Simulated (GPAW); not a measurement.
**A GW run on TiNCl (Pmmn) in GPAW, with inputs changed**

What do changed inputs do to GW on TiNCl (Pmmn)?

Method: LDA and many-body steps on it, plane waves, in GPAW 26.7.0.

## (1) The starting structure

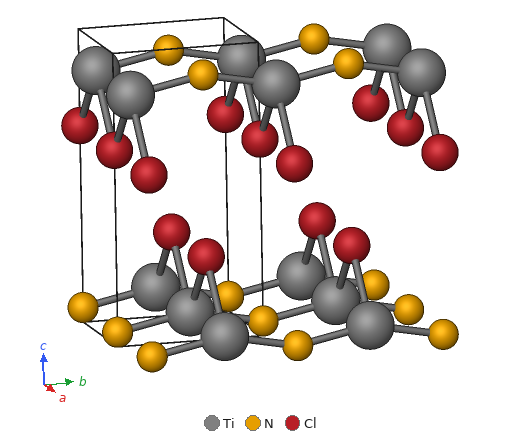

The cell as given, slightly off an axis (titanium grey, nitrogen orange, chlorine red). 2×2×1 cells are drawn. Some periodic images of atoms are drawn too.

Coordinates:

```
Ti N Cl
1.0
     3.25800    0.00000    0.00000
     0.00000    3.93700    0.00000
     0.00000    0.00000    7.80300
Ti N Cl
2 2 2
Direct
  0.00000 0.50000 0.10000
  0.50000 0.00000 0.90000
  0.50000 0.50000 0.95000
  0.00000 0.00000 0.05000
  0.50000 0.50000 0.33000
  0.00000 0.00000 0.67000
```

The cell and positions come from the Crystallography Open Database and are kept as given unless a step says otherwise.

## (2) Base

This step: GPAW 26.7.0; G0W0 on LDA, plane waves, PAW.

Now the one-shot GW correction: screening in the RPA, then the self-energy of the levels asked for.

File run.py:

```python
import json
import numpy as np
from gpaw.mpi import world
from gpaw.response.g0w0 import G0W0

gw = G0W0('full.gpw',
    filename='gw',
    kpts=[0, 1],
    bands=(22, 26),
    ecut=60,
    nbands=105,
    integrate_gamma='WS',
    ppa=True)
gw.calculate()
res = {mode: {k: v for k, v in r.items() if k != 'sigma_eskwn'}
       for mode, r in gw.all_results.items()}

if world.rank == 0:
    with open('result.json', 'w') as f:
        json.dump(res, f, default=lambda x: x.tolist())
```

The run is started by

```sh
> mpirun -n 8 gpaw python run.py
```

Numbers of over 12 decimals in the logs are rounded to 6 here.

Log:

```text
Using integrator: PointIntegrator
FrequencyGridDescriptor(from 0.000+0.000j to 0.000+27.211j eV, 2 points)
Nonperiodic BCs:  [False False False]
Using integrator: PointIntegrator
FrequencyGridDescriptor(from 0.000+0.000j to 0.000+27.211j eV, 2 points)
Nonperiodic BCs:  [False False False]
  ___  _ _ _
 |   || | | |
 | | || | | |
 |__ ||_____|
 |___|

BZ k-points: Symmetries present (total): 4

  [... matrices ...]
32 k-points: 4 x 4 x 2 Monkhorst-Pack grid + [1/8,1/8,1/4]
18 k-points in the irreducible part of the Brillouin zone
       k-points in crystal coordinates                weights
   0:     0.00000000    0.00000000    0.00000000          1/32
   1:     0.00000000    0.00000000    0.50000000          1/32
   2:     0.00000000    0.25000000    0.00000000          2/32
   3:     0.00000000    0.25000000    0.50000000          2/32
   4:     0.00000000    0.50000000    0.00000000          1/32
   5:     0.00000000    0.50000000    0.50000000          1/32
   6:     0.25000000    0.00000000    0.00000000          2/32
   7:     0.25000000    0.00000000    0.50000000          2/32
   8:     0.25000000    0.25000000    0.00000000          4/32
   9:     0.25000000    0.25000000    0.50000000          4/32
          ...
  17:     0.50000000    0.50000000    0.50000000          1/32

Distributing spins, k-points and bands (1 x 2 x 4) over 8 processes
Number of blocks: 1

Quasi particle states:
k-points (IBZ indices): [0, 1]
Band range: (22, 26)
  [... matrices ...]
Computational parameters:
Plane wave cut-off: 60 eV
Number of bands: 105
Coulomb cutoff: None
Broadening: 0.1 eV

fxc modes: GW
Kernel: RPA
Using Godby-Needs plasmon-pole approximation:
  Fitting energy: i*E0, E0 = 1.000 Hartree
Summing all q:

Calculating screened Coulomb potential
No Coulomb truncation
FrequencyGridDescriptor(from 0.000+0.000j to 0.000+27.211j eV, 2 points)
Removing empty qpoint cache files...

Calculating chi0 body with:
    Ground state adapter containing:
    Number of spins: 1
    Number of kpoints: 32
    Number of irreducible kpoints: 18
    Number of completely occupied states: 24
    Number of partially occupied states: 24
    Occupied states memory: 7.91015625 M / cpu

    Linear response parametrization:
    q_c: [0.0, 0.0, 0.0]
    Number of frequency points: 2
    Planewave cutoff: 60.0
    Number of bands: 105
    Number of planewaves: 101
    Broadening (eta): 1e-06
    comm.size: 8
    kncomm.size: 8
    blockcomm.size: 1

    Memory estimate of potentially large arrays:
        chi0_wGG: 0.311310 M / cpu
Integrating chi0 body.

Symmetries of q_c:
    Direct symmetries (Uq -> q): 4
    Indirect symmetries (TUq -> q): 4
In total 8 allowed symmetries.

  [... matrices ...]
18 groups of equivalent kpoints. 43.75% reduction.

Integral kind: response function
Integrating chi0 head and wings.

Symmetries of q_c:
    Direct symmetries (Uq -> q): 4
    Indirect symmetries (TUq -> q): 4
In total 8 allowed symmetries.

  [... matrices ...]
18 groups of equivalent kpoints. 43.75% reduction.

Integral kind: response function wings

Calculating chi0 body with:
    Ground state adapter containing:
    Number of spins: 1
    Number of kpoints: 32
    Number of irreducible kpoints: 18
    Number of completely occupied states: 24
    Number of partially occupied states: 24
    Occupied states memory: 7.91015625 M / cpu

    Linear response parametrization:
[... the further q-points ...]

Results:
f:      Occupation numbers
eps:     KS-eigenvalues [eV]
vxc:     KS vxc [eV]
exx:     Exact exchange [eV]
sigma:   Self-energies [eV]
dsigma:  Self-energy derivatives
Z:       Renormalization factors
qp:      QP-energies [eV]

k-point 0 (0): (0.000, 0.000, 0.000)                GW
band       f     eps     vxc     exx   sigma  dsigma       Z      qp
                                                                   GW
  22   1.000   3.313 -18.718 -21.320   3.039  -0.291   0.775   3.651
  23   1.000   4.164 -19.729 -21.410   2.868  -0.311   0.763   5.069
  24   0.000   4.696 -20.936 -13.276  -5.069  -0.317   0.759   6.664
  25   0.000   5.796 -21.902 -13.469  -5.673  -0.344   0.744   7.850

k-point 1 (1): (0.000, 0.000, 0.500)                GW
band       f     eps     vxc     exx   sigma  dsigma       Z      qp
                                                                   GW
  22   1.000   3.194 -18.610 -21.183   3.039  -0.293   0.773   3.555
  23   1.000   4.167 -19.732 -21.399   2.855  -0.311   0.763   5.073
  24   0.000   4.697 -20.937 -13.276  -5.070  -0.317   0.759   6.665
  25   0.000   5.785 -21.816 -13.427  -5.642  -0.342   0.745   7.831
```

It took 48 s on 8 MPI ranks of Arm Neoverse V1, shared host; peak memory 3 GiB; 6.4 min of CPU time.

Numbers from this step:

```yaml
g0w0_gap_on_the_points_computed: 1.591 eV
least_direct_g0w0_gap_on_the_computed_points: 1.591 eV
z_at_the_valence_top: 0.7629
z_at_the_conduction_bottom: 0.7594
starting_gap_on_the_mesh: 0.5299 eV
k_of_the_valence_top: 0, 0, 0.5
k_of_the_conduction_bottom: 0, 0, 0
```

The gap on the mesh goes from 0.53 eV to 1.59 eV, a correction of +1.06 eV.

## (3) Treatment of q = 0

Edit run.py of step 2 so:

```diff
@@ -9,5 +9,5 @@
     bands=(22, 26),
-    ecut=60,
-    nbands=105,
-    integrate_gamma='WS',
+    ecut=80,
+    nbands=162,
+    integrate_gamma='reciprocal',
     ppa=True)
```

The run is started by

```sh
> mpirun -n 8 gpaw python run.py
```

Log:

```text
Using integrator: PointIntegrator
FrequencyGridDescriptor(from 0.000+0.000j to 0.000+27.211j eV, 2 points)
Nonperiodic BCs:  [False False False]
Using integrator: PointIntegrator
FrequencyGridDescriptor(from 0.000+0.000j to 0.000+27.211j eV, 2 points)
Nonperiodic BCs:  [False False False]
  ___  _ _ _
 |   || | | |
 | | || | | |
 |__ ||_____|
 |___|

BZ k-points: Symmetries present (total): 4

  [... matrices ...]
32 k-points: 4 x 4 x 2 Monkhorst-Pack grid + [1/8,1/8,1/4]
18 k-points in the irreducible part of the Brillouin zone
       k-points in crystal coordinates                weights
   0:     0.00000000    0.00000000    0.00000000          1/32
   1:     0.00000000    0.00000000    0.50000000          1/32
   2:     0.00000000    0.25000000    0.00000000          2/32
[...]
9:     0.25000000    0.25000000    0.50000000          4/32
          ...
  17:     0.50000000    0.50000000    0.50000000          1/32

Distributing spins, k-points and bands (1 x 2 x 4) over 8 processes
Number of blocks: 1

Quasi particle states:
k-points (IBZ indices): [0, 1]
Band range: (22, 26)
  [... matrices ...]
Computational parameters:
Plane wave cut-off: 80 eV
Number of bands: 162
Coulomb cutoff: None
Broadening: 0.1 eV

fxc modes: GW
Kernel: RPA
Using Godby-Needs plasmon-pole approximation:
  Fitting energy: i*E0, E0 = 1.000 Hartree
Summing all q:

Calculating screened Coulomb potential
No Coulomb truncation
FrequencyGridDescriptor(from 0.000+0.000j to 0.000+27.211j eV, 2 points)
Removing empty qpoint cache files...

Calculating chi0 body with:
    Ground state adapter containing:
    Number of spins: 1
    Number of kpoints: 32
    Number of irreducible kpoints: 18
    Number of completely occupied states: 24
    Number of partially occupied states: 24
[...]
Number of frequency points: 2
    Planewave cutoff: 80.0
    Number of bands: 162
    Number of planewaves: 171
    Broadening (eta): 1e-06
    comm.size: 8
    kncomm.size: 8
    blockcomm.size: 1

    Memory estimate of potentially large arrays:
        chi0_wGG: 0.892365 M / cpu
Integrating chi0 body.

Symmetries of q_c:
    Direct symmetries (Uq -> q): 4
    Indirect symmetries (TUq -> q): 4
In total 8 allowed symmetries.

  [... matrices ...]
18 groups of equivalent kpoints. 43.75% reduction.

Integral kind: response function
Integrating chi0 head and wings.

Symmetries of q_c:
    Direct symmetries (Uq -> q): 4
    Indirect symmetries (TUq -> q): 4
In total 8 allowed symmetries.

  [... matrices ...]
18 groups of equivalent kpoints. 43.75% reduction.

Integral kind: response function wings

Calculating chi0 body with:
    Ground state adapter containing:
    Number of spins: 1
    Number of kpoints: 32
    Number of irreducible kpoints: 18
    Number of completely occupied states: 24
    Number of partially occupied states: 24
    Occupied states memory: 7.91015625 M / cpu

    Linear response parametrization:
[... the further q-points ...]

Results:
f:      Occupation numbers
eps:     KS-eigenvalues [eV]
vxc:     KS vxc [eV]
exx:     Exact exchange [eV]
sigma:   Self-energies [eV]
dsigma:  Self-energy derivatives
Z:       Renormalization factors
qp:      QP-energies [eV]

k-point 0 (0): (0.000, 0.000, 0.000)                GW
band       f     eps     vxc     exx   sigma  dsigma       Z      qp
                                                                   GW
  22   1.000   3.313 -18.718 -21.320   2.733  -0.293   0.773   3.414
  23   1.000   4.164 -19.729 -21.410   2.525  -0.313   0.762   4.806
  24   0.000   4.696 -20.936 -13.276  -5.283  -0.316   0.760   6.503
[...]
k-point 1 (1): (0.000, 0.000, 0.500)                GW
band       f     eps     vxc     exx   sigma  dsigma       Z      qp
                                                                   GW
[...]
24   0.000   4.697 -20.937 -13.276  -5.283  -0.316   0.760   6.504
  25   0.000   5.785 -21.816 -13.427  -5.831  -0.340   0.746   7.694
```

Run time: 86 s. Hardware: 8 MPI ranks; peak memory 3.2 GiB; 11 min of CPU time.

This step gave:

```yaml
g0w0_gap_on_the_points_computed: 1.693 eV
least_direct_g0w0_gap_on_the_computed_points: 1.693 eV
z_at_the_valence_top: 0.7616
z_at_the_conduction_bottom: 0.7599
starting_gap_on_the_mesh: 0.5299 eV
k_of_the_valence_top: 0, 0, 0.5
k_of_the_conduction_bottom: 0, 0, 0
```

Against G0W0 in GPAW (4×4×2 mesh, 105 bands, screening to 60 eV, Godby-Needs plasmon pole), the gap moves by +0.102 eV.

## (4) No empty band in the sums

Edit run.py of step 3 so:

```diff
@@ -10,4 +10,4 @@
     ecut=80,
-    nbands=162,
-    integrate_gamma='reciprocal',
+    nbands=24,
+    integrate_gamma='WS',
     ppa=True)
```

The run is started by

```sh
> mpirun -n 8 gpaw python run.py
```

Log:

```text
Using integrator: PointIntegrator
FrequencyGridDescriptor(from 0.000+0.000j to 0.000+27.211j eV, 2 points)
Nonperiodic BCs:  [False False False]
Using integrator: PointIntegrator
FrequencyGridDescriptor(from 0.000+0.000j to 0.000+27.211j eV, 2 points)
Nonperiodic BCs:  [False False False]
  ___  _ _ _
 |   || | | |
 | | || | | |
 |__ ||_____|
 |___|

BZ k-points: Symmetries present (total): 4

  [... matrices ...]
32 k-points: 4 x 4 x 2 Monkhorst-Pack grid + [1/8,1/8,1/4]
18 k-points in the irreducible part of the Brillouin zone
       k-points in crystal coordinates                weights
   0:     0.00000000    0.00000000    0.00000000          1/32
   1:     0.00000000    0.00000000    0.50000000          1/32
   2:     0.00000000    0.25000000    0.00000000          2/32
[...]
9:     0.25000000    0.25000000    0.50000000          4/32
          ...
  17:     0.50000000    0.50000000    0.50000000          1/32

Distributing spins, k-points and bands (1 x 2 x 4) over 8 processes
Number of blocks: 1

Quasi particle states:
k-points (IBZ indices): [0, 1]
Band range: (22, 26)
  [... matrices ...]
Computational parameters:
Plane wave cut-off: 80 eV
Number of bands: 24
Coulomb cutoff: None
Broadening: 0.1 eV

fxc modes: GW
Kernel: RPA
Using Godby-Needs plasmon-pole approximation:
  Fitting energy: i*E0, E0 = 1.000 Hartree
Summing all q:

Calculating screened Coulomb potential
No Coulomb truncation
FrequencyGridDescriptor(from 0.000+0.000j to 0.000+27.211j eV, 2 points)
Removing empty qpoint cache files...

Calculating chi0 body with:
    Ground state adapter containing:
    Number of spins: 1
    Number of kpoints: 32
    Number of irreducible kpoints: 18
    Number of completely occupied states: 24
    Number of partially occupied states: 24
[...]
Number of frequency points: 2
    Planewave cutoff: 80.0
    Number of bands: 24
    Number of planewaves: 171
    Broadening (eta): 1e-06
    comm.size: 8
    kncomm.size: 8
    blockcomm.size: 1

    Memory estimate of potentially large arrays:
        chi0_wGG: 0.892365 M / cpu
Integrating chi0 body.

Symmetries of q_c:
    Direct symmetries (Uq -> q): 4
    Indirect symmetries (TUq -> q): 4
In total 8 allowed symmetries.

  [... matrices ...]
18 groups of equivalent kpoints. 43.75% reduction.

Integral kind: response function
Integrating chi0 head and wings.

Symmetries of q_c:
    Direct symmetries (Uq -> q): 4
    Indirect symmetries (TUq -> q): 4
In total 8 allowed symmetries.

  [... matrices ...]
18 groups of equivalent kpoints. 43.75% reduction.

Integral kind: response function wings

Calculating chi0 body with:
    Ground state adapter containing:
    Number of spins: 1
    Number of kpoints: 32
    Number of irreducible kpoints: 18
    Number of completely occupied states: 24
    Number of partially occupied states: 24
    Occupied states memory: 7.91015625 M / cpu

    Linear response parametrization:
[... the further q-points ...]

Results:
f:      Occupation numbers
eps:     KS-eigenvalues [eV]
vxc:     KS vxc [eV]
exx:     Exact exchange [eV]
sigma:   Self-energies [eV]
dsigma:  Self-energy derivatives
Z:       Renormalization factors
qp:      QP-energies [eV]

k-point 0 (0): (0.000, 0.000, 0.000)                GW
band       f     eps     vxc     exx   sigma  dsigma       Z      qp
                                                                   GW
  22   1.000   3.313 -18.718 -21.320     nan     nan     nan     nan
  23   1.000   4.164 -19.729 -21.410     nan     nan     nan     nan
  24   0.000   4.696 -20.936 -13.276     nan     nan     nan     nan
[...]
k-point 1 (1): (0.000, 0.000, 0.500)                GW
band       f     eps     vxc     exx   sigma  dsigma       Z      qp
                                                                   GW
[...]
24   0.000   4.697 -20.937 -13.276     nan     nan     nan     nan
  25   0.000   5.785 -21.816 -13.427     nan     nan     nan     nan
```

The job ended after 15 s (8 MPI ranks; peak memory 3.5 GiB).

The run ended normally, though the input holds a fault or crude settings.

The fault put into this input: no empty band in the sums.

## (5) Side by side

Times are wall times on 8 MPI ranks of Arm Neoverse V1, shared host, good to a factor of about two.

```
               run   mesh  bands  screening cutoff (eV)  DFT gap (eV)  gap on the mesh (eV)  direct (eV)  time
              base  4×4×2    105                     60         0.530                 1.591        1.591  48 s
treatment of q = 0  4×4×2    162                     80         0.530                 1.693        1.693  86 s
```

## (6) Results

```json
{
 "base": "1.591 eV",
 "treatment of q = 0": "1.693 eV",
 "known limits": "not at the basis limit; coarse k mesh"
}
```

**Reading.** Treatment of q = 0: +0.102 eV against base (keys changed: ecut_chi, nbands and integrate_gamma; the shift is their joint effect). Bands and cutoff are finite, so the gap is not at the basis limit. The miss can reach some tenths of an eV and take either sign; the mesh is an error of its own. These stock PAW sets were not made for GW. In the G0W0 runs levels were corrected at 2 k points alone, so a gap called «on the mesh» is the least over those, and an edge elsewhere would be missed. The 4×4×2 mesh is coarse for this cell, which bears on the long-range parts of exchange and screening.

[Paths, hosts, dates, memory and timing lines, banners, echoed tables and standing remarks are left out of the program output.]

[Logs are printed without paths, hosts, clocks, repeated set-up lines and the standing remarks that a program may print on its own settings, such as how far it seeks lower states.]

[Runs of the session that timed out or met a known fault of the program may be left out.]

[Hosts, paths, dates, database ids (printed as entryN), source tags and the programs' standing remarks are cut or masked in the printed files.]
